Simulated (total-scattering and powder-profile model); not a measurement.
# Ripples and resolution in the pair distribution function of V₂PO₅

V₂PO₅ (space group C2/c, No. 15), a = 7.625 Å, b = 7.625 Å, c = 7.259 Å and β = 121.6° (computed by DFT). G(r) was computed from the structure for X-rays, with the data cut at Q = 8 and 16 Å⁻¹.

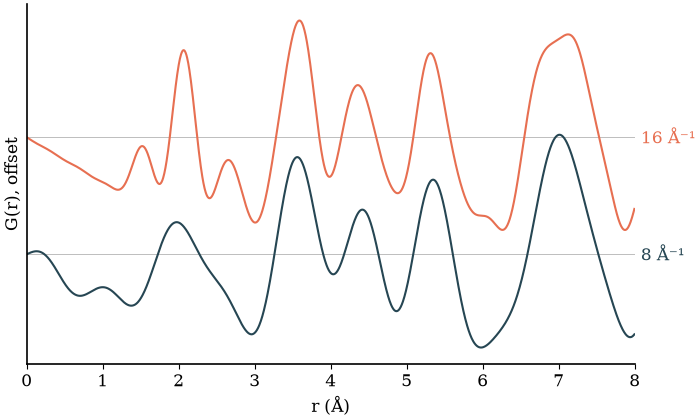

Two distances can be told apart only if they differ by about π/Q_max, which is 0.39 Å at 8 Å⁻¹ and 0.20 Å at 16 Å⁻¹. Thermal motion sets another limit: the pairs at the first distance alone give a peak about 0.31 Å wide, however far the data go. The cut also leaves ripples around every peak, with a period of about 2π/Q_max, 0.79 Å in the lowest curve. They are no distances, though they look like small peaks. The structure is taken as given: this run doesn't tell whether it is the form that the compound takes at room conditions.
